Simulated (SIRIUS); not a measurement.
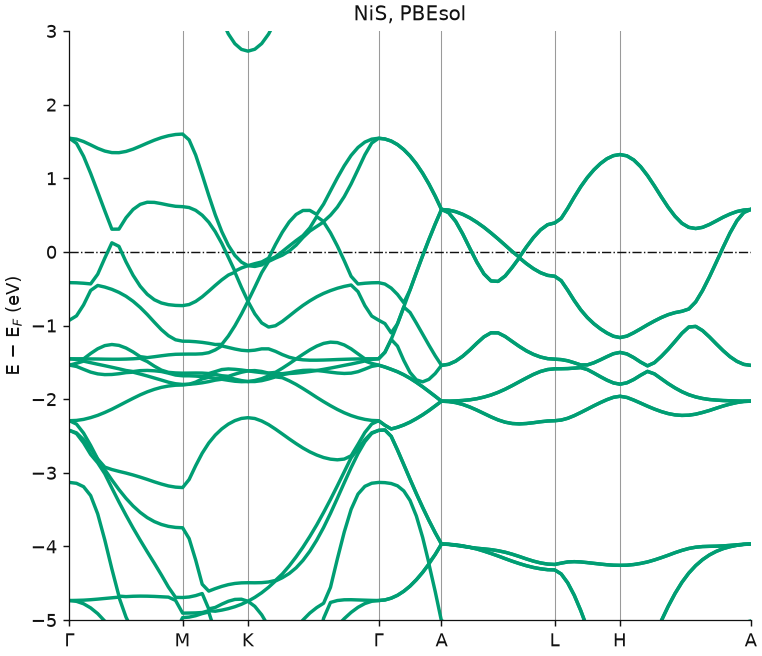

Band structure of NiAs-type NiS, space group P6_3/mmc (No. 194), 4 atoms in the cell (a = 3.425 Å, c = 5.340 Å (hexagonal axes)). Level of theory: PBEsol, all-electron FP-LAPW, collinear spin, ferromagnetic start that ends with little or no moment, no spin-orbit coupling, 9×9×5 k mesh, Fermi-Dirac smearing of 0.05 eV; code SIRIUS. Energies are counted from the Fermi level. The path runs straight from each named point to the next.

A metal: bands cross the Fermi level along this path. At M the nearest levels lie 0.73 eV below and 0.61 eV above the Fermi level.

Bands are joined in order of energy, so crossings between the computed points show as kinks or gaps.

Timing: a run of the PBEsol band structure behind this (4 atoms in its input) needed 5.6 min of wall time on one thread of Arm Neoverse V1. The host was shared with other jobs, which can slow a run.
